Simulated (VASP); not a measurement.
# Quasi-harmonic expansion of Cu (Copper), part 4 of 6

Wanted: volume, bulk modulus and heat capacity of Cu (Copper) against temperature. The start is a cell from a database of measured crystal structures.

VASP 6.6.1; PBEsol; plane waves and PAW (Cu).

So far. Step 6 (Static energy at fixed volume, volume scale 1.02): Little changed from the start: no atom moved by 0.005 Å and no cell edge by 0.1 %.

### 8. Static energy at fixed volume, volume scale 1.04

System of this step: Cu (Copper). It takes space group Fm-3m (No. 225, cubic). Conventional cell: a = 3.611 Å, b = 3.611 Å, c = 3.611 Å, α = 90.00°, β = 90.00°, γ = 90.00°. Nearest to Cu lie 12 Cu at 2.55 Å.

The input, INCAR:

```
SYSTEM = Cu
PREC = Accurate
ENCUT = 400
EDIFF = 1E-08
NELM = 100
ISMEAR = 1
SIGMA = 0.15
LREAL = .FALSE.
ALGO = Normal
GGA = PS
NBANDS = 11
LASPH = .TRUE.
LORBIT = 11
LWAVE = .FALSE.
LCHARG = .FALSE.
KPAR = 16
IBRION = 2
NSW = 30
ISIF = 4
EDIFFG = -0.002
```

The input, POSCAR:

```
Cu
1.0
    0.0000000000      1.8054629559      1.8054629559
    1.8054629559      0.0000000000      1.8054629559
    1.8054629559      1.8054629559      0.0000000000
Cu
1
Direct
    0.0000000000      0.0000000000      0.0000000000
```

The input, KPOINTS:

```
Automatic mesh
0
Gamma
16 16 16
0 0 0
```

PAW data sets: Cu (PBE family, release 64).

Started as:

```bash
$ mpirun -np 16 vasp_std
```

The program printed:

```text
[... set-up lines as in an earlier step ...]
 entering main loop
       N       E                     dE             d eps       ncg     rms          rms(c)
DAV:   1     0.350624209650E+02    0.35062E+02   -0.46274E+03  3445   0.137E+03
DAV:   2    -0.454125018383E+01   -0.39604E+02   -0.36672E+02  3279   0.183E+02
DAV:   3    -0.537731937938E+01   -0.83607E+00   -0.83368E+00  3654   0.337E+01
DAV:   4    -0.538256866942E+01   -0.52493E-02   -0.52487E-02  3535   0.229E+00
[...]
DAV:  12    -0.430253675891E+01    0.25214E-07   -0.18935E-08  2465   0.252E-03    0.790E-05
DAV:  13    -0.430253678499E+01   -0.26080E-07   -0.14545E-09  2033   0.452E-04    0.764E-06
DAV:  14    -0.430253678666E+01   -0.16637E-08   -0.18512E-10  1793   0.180E-04
   1 F= -.43025368E+01 E0= -.43025313E+01  d E =-.430254E+01
[...]
reached required accuracy - stopping structural energy minimisation
```

It took 1.8 s on 16 MPI ranks of AMD EPYC 9R45, shared host; peak memory 1.6 GiB.

Parts of OUTCAR (step 8):

```text
  Total       -0.4433106     -0.4433106     -0.4433106     -0.0000000     -0.0000000      0.0000000
  in kB      -60.3424518    -60.3424518    -60.3424518     -0.0000000     -0.0000000      0.0000000
  external PRESSURE =     -60.3424518 kB  Pullay stress =       0.0000000 kB

  FREE ENERGIE OF THE ION-ELECTRON SYSTEM (eV)
  ---------------------------------------------------
  free  energy   TOTEN  =        -4.3025367867 eV

  energy  without entropy=       -4.3025202210  energy(sigma->0) =       -4.30253126

[... 3 parts as in an earlier step ...]

[... 2 further parts left out ...]
[key lines of the parts left out:]
E-fermi :   7.3885
```

Little changed from the start: no atom moved by 0.005 Å and no cell edge by 0.1 %.

### 9. Force constants in the supercell, volume scale 1.04

System of this step: Cu (Copper). The cell holds 64 atoms: 64 Cu. Its edges and angles: a = 10.213 Å, b = 10.213 Å, c = 10.213 Å, α = 60.0°, β = 60.0°, γ = 60.0°. It derives from Cu (Copper), repeated 4×4×4.

The input, INCAR:

```
SYSTEM = Cu
PREC = Accurate
ENCUT = 400
EDIFF = 1E-07
NELM = 100
ISMEAR = 1
SIGMA = 0.15
LREAL = Auto
ALGO = Normal
GGA = PS
LASPH = .TRUE.
LWAVE = .FALSE.
LCHARG = .FALSE.
KPAR = 16
IBRION = 6
NSW = 1
NFREE = 2
POTIM = 0.015
ISIF = 0
ADDGRID = .TRUE.
```

The input, POSCAR:

```
Cu
1.0
    0.0000000000      7.2218518236      7.2218518236
    7.2218518236      0.0000000000      7.2218518236
    7.2218518236      7.2218518236      0.0000000000
Cu
64
Direct
    0.0000000000      0.0000000000      0.0000000000
    0.0000000000      0.0000000000      0.2500000000
    0.0000000000      0.0000000000      0.5000000000
    0.0000000000      0.0000000000      0.7500000000
    0.0000000000      0.2500000000      0.0000000000
    0.0000000000      0.2500000000      0.2500000000
    0.0000000000      0.2500000000      0.5000000000
    0.0000000000      0.2500000000      0.7500000000
    0.0000000000      0.5000000000      0.0000000000
    0.0000000000      0.5000000000      0.2500000000
    0.0000000000      0.5000000000      0.5000000000
    0.0000000000      0.5000000000      0.7500000000
    0.0000000000      0.7500000000      0.0000000000
    0.0000000000      0.7500000000      0.2500000000
    0.0000000000      0.7500000000      0.5000000000
    0.0000000000      0.7500000000      0.7500000000
    0.2500000000      0.0000000000      0.0000000000
    0.2500000000      0.0000000000      0.2500000000
    0.2500000000      0.0000000000      0.5000000000
    0.2500000000      0.0000000000      0.7500000000
    0.2500000000      0.2500000000      0.0000000000
    0.2500000000      0.2500000000      0.2500000000
    0.2500000000      0.2500000000      0.5000000000
    0.2500000000      0.2500000000      0.7500000000
    0.2500000000      0.5000000000      0.0000000000
    0.2500000000      0.5000000000      0.2500000000
    0.2500000000      0.5000000000      0.5000000000
    0.2500000000      0.5000000000      0.7500000000
    0.2500000000      0.7500000000      0.0000000000
    0.2500000000      0.7500000000      0.2500000000
    0.2500000000      0.7500000000      0.5000000000
    0.2500000000      0.7500000000      0.7500000000
    0.5000000000      0.0000000000      0.0000000000
    0.5000000000      0.0000000000      0.2500000000
    0.5000000000      0.0000000000      0.5000000000
    0.5000000000      0.0000000000      0.7500000000
    0.5000000000      0.2500000000      0.0000000000
    0.5000000000      0.2500000000      0.2500000000
    0.5000000000      0.2500000000      0.5000000000
    0.5000000000      0.2500000000      0.7500000000
    0.5000000000      0.5000000000      0.0000000000
    0.5000000000      0.5000000000      0.2500000000
    0.5000000000      0.5000000000      0.5000000000
    0.5000000000      0.5000000000      0.7500000000
    0.5000000000      0.7500000000      0.0000000000
    0.5000000000      0.7500000000      0.2500000000
    0.5000000000      0.7500000000      0.5000000000
    0.5000000000      0.7500000000      0.7500000000
    0.7500000000      0.0000000000      0.0000000000
    0.7500000000      0.0000000000      0.2500000000
    0.7500000000      0.0000000000      0.5000000000
    0.7500000000      0.0000000000      0.7500000000
    0.7500000000      0.2500000000      0.0000000000
    0.7500000000      0.2500000000      0.2500000000
    0.7500000000      0.2500000000      0.5000000000
    0.7500000000      0.2500000000      0.7500000000
    0.7500000000      0.5000000000      0.0000000000
    0.7500000000      0.5000000000      0.2500000000
    0.7500000000      0.5000000000      0.5000000000
    0.7500000000      0.5000000000      0.7500000000
    0.7500000000      0.7500000000      0.0000000000
    0.7500000000      0.7500000000      0.2500000000
    0.7500000000      0.7500000000      0.5000000000
    0.7500000000      0.7500000000      0.7500000000
```

The input, KPOINTS:

```
Automatic mesh
0
Gamma
4 4 4
0 0 0
```

Started as:

```bash
$ mpirun -np 16 vasp_std
```

The program printed:

```text
[... set-up lines as in an earlier step ...]
 entering main loop
       N       E                     dE             d eps       ncg     rms          rms(c)
DAV:   1     0.743286292704E+04    0.74329E+04   -0.22588E+05  6752   0.247E+03
DAV:   2     0.117413422790E+04   -0.62587E+04   -0.60558E+04  6752   0.591E+02
DAV:   3    -0.211612733989E+03   -0.13857E+04   -0.12892E+04  6752   0.287E+02
DAV:   4    -0.341019761965E+03   -0.12941E+03   -0.11987E+03  7104   0.117E+02
[...]
DAV:  15    -0.275399231218E+03    0.14610E-06   -0.26217E-08  3688   0.529E-04    0.322E-04
DAV:  16    -0.275399231094E+03    0.12480E-06   -0.10605E-08  3656   0.298E-04    0.144E-05
DAV:  17    -0.275399231101E+03   -0.75233E-08   -0.37389E-09  3640   0.232E-04
   1 F= -.27539923E+03 E0= -.27539888E+03  d E =-.106282E-02
 Found     1 degrees of freedom:
 Finite differences POTIM= 0.01500 DOF=   1
[...]
N       E                     dE             d eps       ncg     rms          rms(c)
DAV:   1    -0.275396587001E+03    0.26441E-02   -0.12736E+00 11230   0.180E+00    0.711E-02
[...]
DAV:   8    -0.275398498990E+03    0.97352E-07   -0.24942E-06 11888   0.133E-02    0.320E-03
DAV:   9    -0.275398498891E+03    0.99346E-07   -0.98892E-07 14664   0.770E-03
   2 F= -.27539850E+03 E0= -.27539814E+03  d E =-.106363E-02
 Finite differences progress:
  Degree of freedom:   1/  1
  Displacement:        1/  2
  Total:               1/  2
[...]
N       E                     dE             d eps       ncg     rms          rms(c)
DAV:   1    -0.275391407557E+03    0.70914E-02   -0.44379E+00 11212   0.330E+00    0.148E-01
DAV:   2    -0.275399088138E+03   -0.76806E-02   -0.80659E-02 16672   0.101E+00    0.198E-01
DAV:   3    -0.275398904132E+03    0.18401E-03   -0.32685E-03 11664   0.540E-01    0.126E-01
DAV:   4    -0.275398748611E+03    0.15552E-03   -0.56284E-04 12024   0.146E-01    0.101E-01
[...]
DAV:   9    -0.275398498957E+03    0.64232E-06   -0.47872E-06 19056   0.164E-02    0.230E-03
DAV:  10    -0.275398498853E+03    0.10384E-06   -0.56820E-07 11592   0.778E-03    0.121E-03
DAV:  11    -0.275398498840E+03    0.12733E-07   -0.35747E-07  9662   0.668E-03
   3 F= -.27539850E+03 E0= -.27539814E+03  d E =-.106326E-02
 Finite differences progress:
  Degree of freedom:   1/  1
  Displacement:        2/  2
  Total:               2/  2
```

Run time: 20 min. Hardware: 16 MPI ranks; peak memory 52 GiB.

Parts of OUTCAR (step 9):

```text
 POSITION                                       TOTAL-FORCE (eV/Angst)
 -----------------------------------------------------------------------------------
     -0.01500      0.00000      0.00000         0.096442     -0.000000      0.000000
      1.80546      1.80546      0.00000        -0.011653     -0.012794      0.000000
      3.61093      3.61093      0.00000        -0.000024     -0.000176      0.000000
      5.41639      5.41639      0.00000        -0.012267     -0.013625      0.000000
      1.80546      0.00000      1.80546        -0.011653     -0.000000     -0.012794
      3.61093      1.80546      1.80546        -0.000517     -0.000278     -0.000278
      5.41639      3.61093      1.80546        -0.000184     -0.000306      0.000169
      7.22185      5.41639      1.80546         0.001232      0.000025     -0.000025
      3.61093      0.00000      3.61093        -0.000024     -0.000000     -0.000176
      5.41639      1.80546      3.61093        -0.000184      0.000169     -0.000306
      7.22185      3.61093      3.61093         0.000041     -0.000000      0.000000
      9.02731      5.41639      3.61093        -0.000171      0.000163     -0.000264
      5.41639      0.00000      5.41639        -0.012267     -0.000000     -0.013625
      7.22185      1.80546      5.41639         0.001232     -0.000025      0.000025
[...]
-----------------------------------------------------------------------------------
    total drift:                               -0.000686      0.000000      0.000000

  FREE ENERGIE OF THE ION-ELECTRON SYSTEM (eV)
  ---------------------------------------------------
  free  energy   TOTEN  =      -275.3984988403 eV

  energy  without entropy=     -275.3974355810  energy(sigma->0) =     -275.39814442

[... 1 part as in an earlier step ...]

[... 2 further parts left out ...]
[key lines of the parts left out:]
E-fermi :   7.3884
```

Vibrational free energy against temperature:

```tsv
temperature (K)	vibrational free energy (meV/atom)
0	29.7
80	27.9
200	7.60
280	-15.8
400	-61.0
480	-96.4
560	-135
680	-199
760	-244
840	-292
960	-367
1040	-419
1160	-500
1240	-556
```

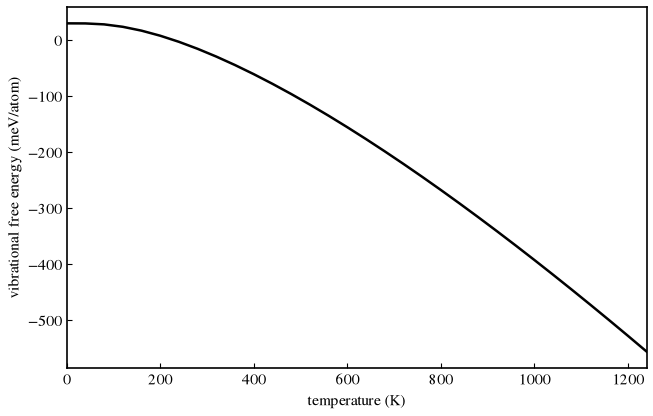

Vibrational free energy, plotted against temperature.

### 10. Static energy at fixed volume, volume scale 0.98

System of this step: Cu (Copper). The structure is cubic, space group Fm-3m (No. 225). The conventional cell has a = 3.540 Å, b = 3.540 Å, c = 3.540 Å, α = 90.00°, β = 90.00°, γ = 90.00°. Nearest to Cu lie 12 Cu at 2.50 Å.

The input, INCAR:

```
SYSTEM = Cu
PREC = Accurate
ENCUT = 400
EDIFF = 1E-08
NELM = 100
ISMEAR = 1
SIGMA = 0.15
LREAL = .FALSE.
ALGO = Normal
GGA = PS
NBANDS = 11
LASPH = .TRUE.
LORBIT = 11
LWAVE = .FALSE.
LCHARG = .FALSE.
KPAR = 16
IBRION = 2
NSW = 30
ISIF = 4
EDIFFG = -0.002
```

The input, POSCAR:

```
Cu
1.0
    0.0000000000      1.7700525534      1.7700525534
    1.7700525534      0.0000000000      1.7700525534
    1.7700525534      1.7700525534      0.0000000000
Cu
1
Direct
    0.0000000000      0.0000000000      0.0000000000
```

The input, KPOINTS:

```
Automatic mesh
0
Gamma
16 16 16
0 0 0
```

Started as:

```bash
$ mpirun -np 16 vasp_std
```

The program printed:

```text
[... set-up lines as in an earlier step ...]
 entering main loop
       N       E                     dE             d eps       ncg     rms          rms(c)
DAV:   1     0.356875506665E+02    0.35688E+02   -0.46832E+03  3444   0.140E+03
DAV:   2    -0.454452197668E+01   -0.40232E+02   -0.37321E+02  3247   0.189E+02
DAV:   3    -0.540187911001E+01   -0.85736E+00   -0.84384E+00  3638   0.336E+01
DAV:   4    -0.540722860498E+01   -0.53495E-02   -0.53489E-02  3558   0.228E+00
[...]
DAV:  10    -0.430524530645E+01   -0.71960E-05   -0.36743E-05  4542   0.104E-01    0.597E-03
DAV:  11    -0.430524610234E+01   -0.79590E-06   -0.68508E-07  3846   0.165E-02    0.294E-04
DAV:  12    -0.430524611138E+01   -0.90404E-08   -0.78096E-09  2379   0.139E-03
   1 F= -.43052461E+01 E0= -.43052614E+01  d E =-.430525E+01
[...]
reached required accuracy - stopping structural energy minimisation
```

Wall time 1.6 s (16 MPI ranks); peak memory 1.4 GiB; 17 s of CPU time.

From OUTCAR (step 10):

```text
  Total        0.2433470      0.2433470      0.2433470     -0.0000000      0.0000000      0.0000000
  in kB       35.1518426     35.1518426     35.1518426     -0.0000000      0.0000000      0.0000000
  external PRESSURE =      35.1518426 kB  Pullay stress =       0.0000000 kB

 POSITION                                       TOTAL-FORCE (eV/Angst)
 -----------------------------------------------------------------------------------
      0.00000      0.00000      0.00000         0.000000      0.000000     -0.000000
 -----------------------------------------------------------------------------------
    total drift:                                0.000000      0.000000      0.000000

  FREE ENERGIE OF THE ION-ELECTRON SYSTEM (eV)
  ---------------------------------------------------
  free  energy   TOTEN  =        -4.3052461114 eV

  energy  without entropy=       -4.3052919393  energy(sigma->0) =       -4.30526139

[... 2 parts as in an earlier step ...]

[... 2 further parts left out ...]
[key lines of the parts left out:]
E-fermi :   8.1658
```

Little changed from the start: no atom moved by 0.005 Å and no cell edge by 0.1 %.

(Continued in part 5 of 6.)

[Lines on the potential files, build, host, timing and source positions are cut from VASP's logs without a mark.]

[Logs are printed without paths, hosts, clocks, repeated set-up lines and the standing remarks that a program may print on its own settings, such as how far it seeks lower states.]

[Hosts, paths, dates, database ids (printed as entryN), source tags and the programs' standing remarks are cut or masked in the printed files.]

[In band tables of VASP the shares of atoms and orbitals are scaled to a sum of 1 inside the atoms' spheres.]
